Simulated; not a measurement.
# Vibrational modes of Ca₃PN

Ca₃PN, cubic, space group Pm3̄m (No. 221), with a = 4.605 Å. The arrows show how the atoms move in three of the vibrations at the zone centre; half a period later all arrows turn round. Modes computed with LDA by linear response (a plane-wave cutoff of 980 eV and 6 × 6 × 6 k-points).

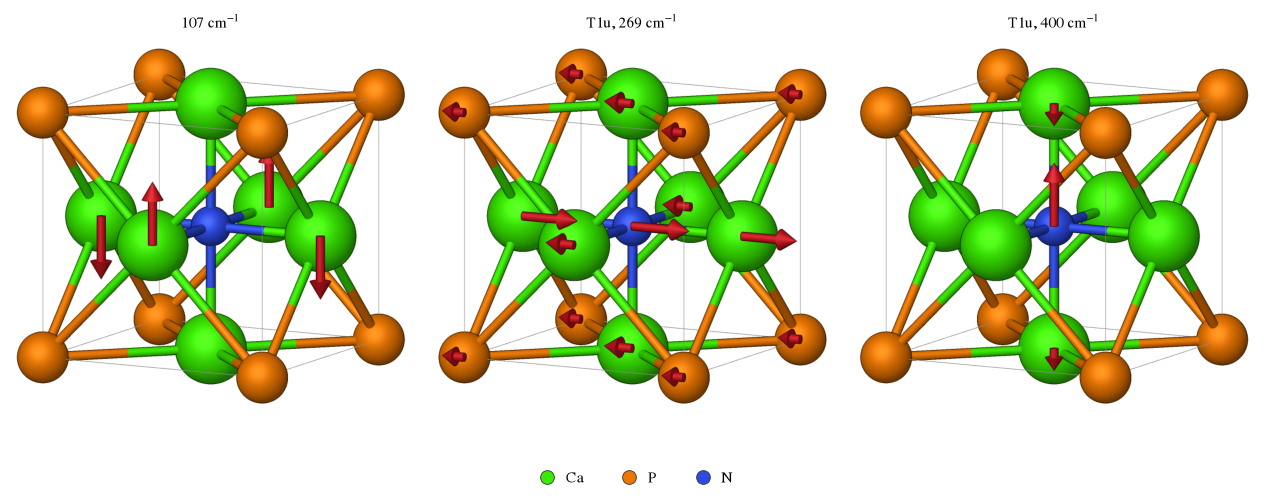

The mode at 107 cm⁻¹ is threefold, so the motion can also point elsewhere; in it only Ca atoms move. The T1u mode at 269 cm⁻¹ is threefold, so the motion can also point elsewhere; in it Ca has 75 % of the kinetic energy. It absorbs infrared light. The T1u mode at 400 cm⁻¹ is threefold, so the motion can also point elsewhere; in it N has 73 % of the kinetic energy. The electric field that a polar vibration sets up near the zone centre splits off a longitudinal mode at a higher frequency, which isn't drawn here.

Run time: 3.1 min on 8 threads of Arm Neoverse V2, shared host (DFPT phonons and Raman tensors, LDA, Ca3PN, 5 atoms, k-mesh 6×6×6, cutoff 979.6 eV).
